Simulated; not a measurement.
# Bi_Al in AlN (P6_3mc), charge 0, part 2 of 2

Wanted: the geometry of Bi_Al at charge 0 in AlN (P6_3mc), and the states that it brings. We take a cell of 72 host atoms with 1 Al taken out and 1 Bi put in.

Plane-wave PAW DFT, r2SCAN and HSE06; relaxation and single points of a defect supercell.

So far: The starting structure; Geometry, r2SCAN.

## (3) Geometry, HSE06

Level of this step: plane-wave PAW DFT, HSE06; relaxation of all atoms of a supercell; PAW set soft_1.

A change of functional changes the forces, most of all where a carrier localises, so the structure is relaxed again under HSE06.

q0.hrelax/input.yaml reads:

```yaml
crystal:
  checkpoint: "../q0.relax.run"
  host: checkpoint
basis:
  ecutwfc: 420
  xc_grid: 2
hamiltonian:
  xc: hse06
  pseudopotentials: { kind: paw, paw: { folder: soft_1 } }
kpoints:
  mp_grid: { grid: [1, 1, 1], shift: [0.25, 0.25, 0.25] }
scf:
  occupations: { method: fixed }
  max_iter: 60
output:
  forces: true
  charged_corrections:
    epsilon: [4.49, 4.49, 4.72]
    static_epsilon: [8.15, 8.15, 9.65]
    defect_position: [0.444444, 0.555556, 0.499602]
relax:
  f_tol: 0.03
  max_steps: 40
  escape_saddle: false
checkpoint:
  write: "../q0.hrelax.run"
  compress: false
  write_wavefunctions: true
  write_every: 100000
```

Started as:

```
$ dft run input.yaml --threads 8 --pin off --max-ram 18841MiB --backend cpu --events-out ev --progress --plain --runs-dir out
```

Numbers of over 12 decimals in the logs are rounded to 6 here.

Log:

```text
[...]
Warning: kpoints.mp_grid.shift: disabling space-group detection — at a shift other than 0 and half a step a hybrid functional's run that is held to the crystal's symmetry can end above its lowest state, and by default nothing tells of it, so the full k-mesh [...]
crystal.checkpoint: the structure is that of <dir>, a `relax` run, at its step 11: its result, under r2scan at a charge of 0 e; 72 atoms read, 0 with a starting moment; this deck's functional is hse06; no density is read with it (checkpoint.read); [...]
exact exchange: scf.exx.singularity resolves to wigner_seitz, which cuts the screened interaction at the faces of the exchange supercell's Wigner-Seitz cell, so that each pair interacts once, at the shortest of its separations (the periodic images that this [...]
[...]
davidson cushion auto → on  (no smearing: the cushion is to keep the highest requested band from converging to the state above it; pin scf.eigensolver.cushion to override)
Crystal: 72 atoms, lattice volume = 748.907 Å³
Basis set: ecut = 420 eV, 14685 PW (Γ), exchange–correlation on 128×128×144 points (8 copies of the dense FFT grid, shifted against one another)
Bands: 222, of which v1, the nominal top of the filled ones, is band 150 counted from 1 (149 counted from 0)
Symmetry: 1 space group operations
k-points: 1
[...]
SCF iter   1: F=—  HF=-45180.272983 eV  |F-HF|=—  |Δ(HF+E_count)|=         —  Δρ=1.40e-1  dr2=1.78e2  ethr=1.00e-1  ⟨swp⟩=5.0  Hψ=855  notcnv=0
[...]
SCF iter  13: F=-45128.052851 eV  HF=-45128.052851 eV  |F-HF|=4.30e-9  |Δ(HF+E_count)|=   2.80e-8  Δρ=1.40e-6  dr2=1.28e-8  ethr=9.51e-11  ⟨swp⟩=3.0  Hψ=556  notcnv=0
SCF 1 converged in 13 iterations: F = -45128.052851 eV  dr2 = 1.28e-8
[...]
Exchange kernel: α = 0.2500, screened, ω = 0.2079 Å⁻¹, Wigner–Seitz truncation, v(0) = 858.6100 eV·Å³, q-mesh 1×1×1, nearest image of the exchange supercell L = 9.32 Å, pair-density grid 45×45×48, without the augmentation charges, whose exchange is taken in [...]
Frozen-core exchange: fock
[...]
SCF iter   8: F=-45147.991543 eV  HF=-45147.991545 eV  |F-HF|=1.15e-6  |Δ(HF+E_count)|=   7.83e-6  Δρ=1.98e-5  dr2=1.17e-5  ethr=1.10e-8  ⟨swp⟩=4.0  Hψ=586  notcnv=0
SCF 2 stopped early in 8 iterations: F = -45147.991543 eV  dr2 = 1.17e-5
  Residual-converged pass: ⟨swp⟩=3.0  Hψ=567  notcnv=0  max |occ|·‖R‖ = 6.2e-6 eV (tolerance 6.7e-6 eV)  dr2=1.17e-5  dr2_onsite=6.42e-7  max |Δocc| = 0.0e0
hybrid outer 1: dexx = +1.055e-1 eV, tail = 5.85e-5 eV
SCF iter   1: F=—  HF=-45147.990881 eV  |F-HF|=—  |Δ(HF+E_count)|=         —  Δρ=2.57e-5  dr2=6.84e-6  ethr=9.75e-8  ⟨swp⟩=7.0  Hψ=555  notcnv=0
[...]
SCF iter   4: F=-45147.990880 eV  HF=-45147.990880 eV  |F-HF|=4.44e-10  |Δ(HF+E_count)|=   4.77e-9  Δρ=1.93e-6  dr2=1.36e-8  ethr=4.13e-11  ⟨swp⟩=7.0  Hψ=569  notcnv=0  defer=1
SCF 3 converged in 4 iterations: F = -45147.990880 eV  dr2 = 1.36e-8
[...]
hybrid outer 2: dexx = +6.178e-7 eV, tail = 3.31e-8 eV, Δε = 1.01e-3 eV (about 2.89e-5 eV left of the loop's levels), ΔF = 1.91e-2 eV/Å (tail 1.79e-3)
relax step   1: F+E_penalty+E_count = -45147.99088050 eV  Δ(F+E_penalty+E_count) = +0.000e0 eV  max|allowed force component| = 1.942e-1 eV/Å  Δτ_max = 0.0000 Å  (25 SCF iters, accepted)
[...]
relax step   2: F+E_penalty+E_count = -45147.99431434 eV  Δ(F+E_penalty+E_count) = -3.434e-3 eV  max|allowed force component| = 8.998e-2 eV/Å  Δτ_max = 0.0097 Å  (11 SCF iters, dr2 threshold 2.36e-6 eV, accepted)
relax step   3: F+E_penalty+E_count = -45147.99589494 eV  Δ(F+E_penalty+E_count) = -1.581e-3 eV  max|allowed force component| = 8.653e-2 eV/Å  Δτ_max = 0.0093 Å  (14 SCF iters, accepted)
relax step   4: F+E_penalty+E_count = -45147.99703139 eV  Δ(F+E_penalty+E_count) = -1.136e-3 eV  max|allowed force component| = 6.551e-2 eV/Å  Δτ_max = 0.0120 Å  (14 SCF iters, dr2 threshold 1.61e-6 eV, accepted)
relax step   5: F+E_penalty+E_count = -45147.99793669 eV  Δ(F+E_penalty+E_count) = -9.053e-4 eV  max|allowed force component| = 3.057e-2 eV/Å  Δτ_max = 0.0200 Å  (12 SCF iters, dr2 threshold 2.46e-6 eV, accepted)
[...]
relax step   6: F+E_penalty+E_count = -45147.99799601 eV  Δ(F+E_penalty+E_count) = -5.932e-5 eV  max|allowed force component| = 2.673e-2 eV/Å  Δτ_max = 0.0043 Å  (12 SCF iters, accepted)
hybrid SCF converged: 2 outer / 12 inner (+0 warm-up), last move |dexx| = 3.03e-8 eV, tail = 2.07e-8 eV
Stability not checked: this state was not tested for a lower state beside it, because the functional holds exact exchange (a hybrid, or Hartree-Fock), whose exchange loop this test does not read (fock_operator; see scf.lower_state_search)
Free energy (F): -45147.997996 eV
[...]
Internal energy: -45147.997996 eV  (E = F + TS)
E sigma→0 (E₀):  -45147.997996 eV
Fermi energy:    8.708201 eV
[...]
--- Forces (eV/Å), atoms counted from 1 ---
  atom   1  Al     0.00043860     0.00261812    -0.01358121
  atom   2  Al     0.00257493     0.01045844     0.01354357
  [... 8 atoms left out ...]
  atom  11  N     -0.00393545    -0.00371218     0.02155643
  [... 14 atoms left out ...]
  atom  26  Al    -0.00164554     0.00957268     0.01392665
  [... 7 atoms left out ...]
  atom  34  Bi    -0.00011386     0.00022647    -0.00078760
  atom  35  N      0.00289274    -0.00153117     0.02255675
  atom  36  N     -0.00041717     0.00024174    -0.00761285
  [... 3 atoms left out ...]
  atom  40  N      0.00089349    -0.00061878    -0.00862151
  [... 1 atom left out ...]
  atom  42  Al     0.00717858    -0.00624553     0.01433792
  atom  43  N      0.00127636     0.00526833     0.02142722
  [... 14 atoms left out ...]
  atom  58  Al    -0.00919459    -0.00342887     0.01391661
  [... 7 atoms left out ...]
  atom  66  Al    -0.00781823    -0.00747660     0.01358722
  [... 6 atoms left out ...]
  max |Σ_I F_I| component: 1.84e-4 eV/Å
--- Band table (eV) ---
[...]
guard bands above this table: 21 of the run's 222 bands. The solve was not asked for them (output.publish_guard_bands: true or output.eigenvalues: true publishes all)
--- Relaxed structure (6 steps of the walk, 6 accepted, 0 SCFs on fresh bases) ---
  F+E_penalty+E_count = -45147.99799601 eV   max|allowed force component| = 2.673e-2 eV/Å
  atoms:
    - { symbol: Al, position: [0.221393, 0.109720, 0.249116] }
    - { symbol: Al, position: [0.106372, 0.218620, 0.497488] }
    [... 8 atoms left out ...]
    - { symbol: N, position: [0.195330, 0.430879, 0.423372] }
    [... 14 atoms left out ...]
    - { symbol: Al, position: [0.445392, 0.218982, 0.497225] }
    [... 7 atoms left out ...]
    - { symbol: Bi, position: [0.443625, 0.555384, 0.510083] }
    - { symbol: N, position: [0.567619, 0.431638, 0.423578] }
    - { symbol: N, position: [0.444273, 0.554925, 0.184270] }
    [... 3 atoms left out ...]
    - { symbol: N, position: [0.444131, 0.555085, 0.759927] }
    [... 1 atom left out ...]
    - { symbol: Al, position: [0.445479, 0.893056, 0.497177] }
    - { symbol: N, position: [0.568257, 0.803692, 0.423434] }
    [... 14 atoms left out ...]
    - { symbol: Al, position: [0.780237, 0.553843, 0.497226] }
    [... 7 atoms left out ...]
    - { symbol: Al, position: [0.780572, 0.892802, 0.497488] }
    [... 6 atoms left out ...]
```

Run time: 5.9 min. Hardware: 8 threads of Arm Neoverse V2, shared host; peak memory 2 GiB; 45 min of CPU time.

Step by step:

| step | energy less that of the first step (eV) | largest force component (eV/Å) |
| --- | --- | --- |
| 1 | 0.0000 | 0.1942 |
| 2 | -0.0034 | 0.0900 |
| 3 | -0.0050 | 0.0865 |
| 4 | -0.0062 | 0.0655 |
| 5 | -0.0071 | 0.0306 |
| 6 | -0.0071 | 0.0267 |

The atoms that moved most (Å):

| atom | dx | dy | dz | length |
| --- | --- | --- | --- | --- |
| N40 | 0.000 | 0.000 | 0.044 | 0.044 |
| Al38 | 0.000 | 0.000 | -0.023 | 0.023 |
| N43 | 0.000 | -0.023 | -0.002 | 0.023 |
| N11 | 0.020 | 0.011 | -0.002 | 0.023 |
| N35 | -0.019 | 0.011 | -0.003 | 0.022 |
| N39 | 0.008 | -0.004 | 0.006 | 0.011 |
| N15 | -0.007 | -0.004 | 0.007 | 0.011 |
| N47 | 0.000 | 0.008 | 0.007 | 0.011 |

The largest force component ends at 0.0267 eV/Å, within the tolerance of 0.03 eV/Å. The energy fell by 0.01 eV.

Neighbours of Bi34 at the end:

| atom | distance (Å) |
| --- | --- |
| N35 | 2.177 |
| N43 | 2.182 |
| N11 | 2.182 |
| N40 | 2.488 |
| Al13 | 3.131 |
| Al45 | 3.132 |
| Al37 | 3.134 |
| Al10 | 3.140 |
| Al42 | 3.141 |
| Al2 | 3.143 |
| Al66 | 3.145 |
| Al26 | 3.146 |
| Al58 | 3.147 |

## (4) Single point on the relaxed structure

This run also reports how far each state near the gap is spread.

q0.hyb/input.yaml reads:

```yaml
crystal:
  checkpoint: "../q0.hrelax.run"
  host: checkpoint
basis:
  ecutwfc: 420
  xc_grid: 2
hamiltonian:
  xc: hse06
  pseudopotentials: { kind: paw, paw: { folder: soft_1 } }
kpoints:
  mp_grid: { grid: [1, 1, 1], shift: [0.25, 0.25, 0.25] }
scf:
  occupations: { method: fixed }
  max_iter: 60
output:
  forces: true
  charged_corrections:
    epsilon: [4.49, 4.49, 4.72]
    static_epsilon: [8.15, 8.15, 9.65]
    defect_position: [0.444444, 0.555556, 0.499602]
  eigenvalues: true
  eigenstates: { localisation: true }
  populations: true
checkpoint:
  read: "../q0.hrelax.run"
  write: "../q0.hyb.run"
  compress: false
  write_wavefunctions: false
  write_every: 100000
```

Log:

```text
[...]
Crystal: 72 atoms, lattice volume = 748.907 Å³
Basis set: ecut = 420 eV, 14685 PW (Γ), exchange–correlation on 128×128×144 points (8 copies of the dense FFT grid, shifted against one another)
Bands: 222, of which v1, the nominal top of the filled ones, is band 150 counted from 1 (149 counted from 0)
Symmetry: 1 space group operations
k-points: 1
[...]
Stability of the state it starts from, as read at its close in the unpolarized treatment: not read, because the functional holds exact exchange (a hybrid, or Hartree-Fock), whose exchange loop this test does not read (fock_operator)
[...]
Frozen-core exchange: fock
[...]
SCF iter   2: F=-45147.997996 eV  HF=-45147.997996 eV  |F-HF|=7.73e-9  |Δ(HF+E_count)|=   1.35e-9  Δρ=8.53e-7  dr2=8.60e-9  ethr=3.91e-12  ⟨swp⟩=4.0  Hψ=673  notcnv=0
SCF 1 converged in 2 iterations: F = -45147.997996 eV  dr2 = 8.60e-9
[...]
atom  36  N     -0.00041866     0.00024265    -0.00759395
  [... 3 atoms left out ...]
  atom  40  N      0.00089754    -0.00062127    -0.00862541
  [... 1 atom left out ...]
  atom  42  Al     0.00718678    -0.00624531     0.01432306
  atom  43  N      0.00128326     0.00529830     0.02140066
  [... 14 atoms left out ...]
  atom  58  Al    -0.00918476    -0.00342193     0.01391266
  [... 7 atoms left out ...]
  atom  66  Al    -0.00782038    -0.00747665     0.01357143
  [... 6 atoms left out ...]
  max |Σ_I F_I| component: 1.76e-4 eV/Å
--- Band table (eV) ---
[...]
--- Löwdin populations: 72 sites ---
  site symbol       q [e]
     0     Al      1.8809
     1     Al      1.9073
  [... 8 atoms left out ...]
    10      N      6.0109
  [... 14 atoms left out ...]
    25     Al      1.9045
  [... 7 atoms left out ...]
    33     Bi     13.6288
    34      N      6.0126
    35      N      6.0427
  [... 3 atoms left out ...]
    39      N      6.0752
  [... 1 atom left out ...]
    41     Al      1.9047
    42      N      6.0106
  [... 14 atoms left out ...]
    57     Al      1.9045
  [... 7 atoms left out ...]
    65     Al      1.9069
  [... 6 atoms left out ...]
  spilling = 0.008266 (of n_electrons = 300.000000)
[key lines of the parts left out:]
Free energy (F): -45147.997996 eV
Fermi energy:    8.708213 eV
```

Run time: 47 s. Hardware: 8 threads; peak memory 2.1 GiB.

From eigenstates.tsv, first k-point; energies on the run's zero. The participation number counts the atoms that a state is spread over, of 72; bands count from 0.

| spin | band | energy (eV) | occupation | participation | largest share on | share |
| --- | --- | --- | --- | --- | --- | --- |
| both | 144 | 6.214 | 2.00 | 16.9 | N36 | 0.18 |
| both | 145 | 6.231 | 2.00 | 38.4 | N12 | 0.05 |
| both | 146 | 6.290 | 2.00 | 33.6 | N47 | 0.09 |
| both | 147 | 6.311 | 2.00 | 33.5 | N40 | 0.08 |
| both | 148 | 6.487 | 2.00 | 29.7 | N15 | 0.08 |
| both | 149 | 8.708 | 2.00 | 7.4 | N40 | 0.25 |
| both | 150 | 12.086 | 0.00 | 10.9 | Bi34 | 0.25 |
| both | 151 | 12.233 | 0.00 | 9.9 | Bi34 | 0.27 |
| both | 152 | 12.968 | 0.00 | 10.7 | Bi34 | 0.26 |
| both | 153 | 13.372 | 0.00 | 64.5 | Al29 | 0.03 |
| both | 154 | 13.476 | 0.00 | 59.7 | Bi34 | 0.04 |

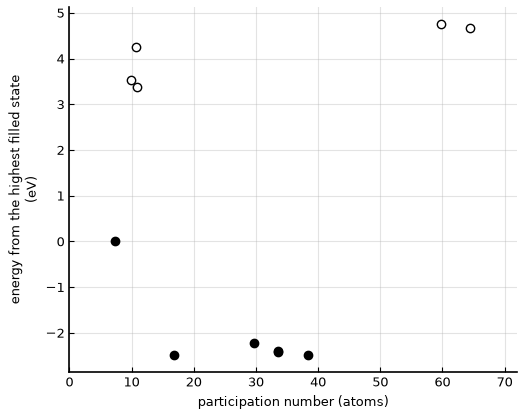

States next to the filling edge at the first k-point: energy against spread. Filled marks are occupied, open marks empty.

Under HSE06 at one point at (¼, ¼, ¼), the highest filled state is spread over 7 of 72 atoms, and the lowest empty one, 3.38 eV above it, is spread over 11 of 72 atoms.

Löwdin populations of the atoms near the centre, and their excess over far atoms of the same element, which can also hold differences between inequivalent host sites (the log counts sites from 0):

| atom | distance from the centre (Å) | electrons | excess |
| --- | --- | --- | --- |
| Bi34 | 0.10 | 13.629 | - |
| N35 | 2.13 | 6.013 | -0.041 |
| N43 | 2.14 | 6.011 | -0.043 |
| N11 | 2.15 | 6.011 | -0.043 |
| N40 | 2.59 | 6.075 | 0.021 |
| Al58 | 3.14 | 1.904 | 0.022 |
| Al66 | 3.14 | 1.907 | 0.024 |
| N36 | 3.14 | 6.043 | -0.011 |

## (5) What came out

```json
{"charge": "0", "total moment": "none, the run has no spin polarisation", "energy gained in the first finished relaxation of this state as set up": "9.41 eV, from the randomly displaced start", "largest displacement from the ideal sites (HSE06)": "0.69 Å, counted against the far atoms", "neighbours of Bi34 (HSE06)": "N 2.18, N 2.18, N 2.18, N 2.49, Al 3.13, Al 3.13, Al 3.13, Al 3.14, Al 3.14, Al 3.14, Al 3.14, Al 3.15, Al 3.15 Å", "move of Bi34 off its site": "0.11 Å", "highest filled state at the first k-point": "spread over 7 of 72 atoms", "lowest empty state at the first k-point": "3.38 eV above it, spread over 11 of 72 atoms"}
```

What this shows: At charge 0 the cell relaxes by 9.41 eV from its start (a figure that depends in part on that start) in its first finished relaxation; after the last one (HSE06) atoms stand up to 0.69 Å from the ideal sites; at the first k-point the highest filled state is spread over 7 of 72 atoms and the lowest empty one lies 3.38 eV above it. The energy fell by 9.409 eV from the randomly displaced start; against the sites as typed, N40 ends farthest off, by 0.65 Å, once the mean shift is taken out. Under HSE06, first to last step the energy falls by 0.007 eV; the largest move, 0.044 Å, is that of N40. Keep in mind: one k-point off the zone centre stands for the whole zone; spin–orbit coupling, which can matter with heavy atoms, is left out.

[Logs are printed without paths, hosts, clocks, repeated set-up lines and the standing remarks that a program may print on its own settings, such as how far it seeks lower states.]

[Hosts, paths, dates, database ids (printed as entryN), source tags and the programs' standing remarks are cut or masked in the printed files.]

[A defect's name tells the site on which it was built; relaxed atoms can leave that site.]

[For some hosts the program warned that the k-mesh of the response run may be too coarse for force constants and the static dielectric constant; such warnings are not shown here.]
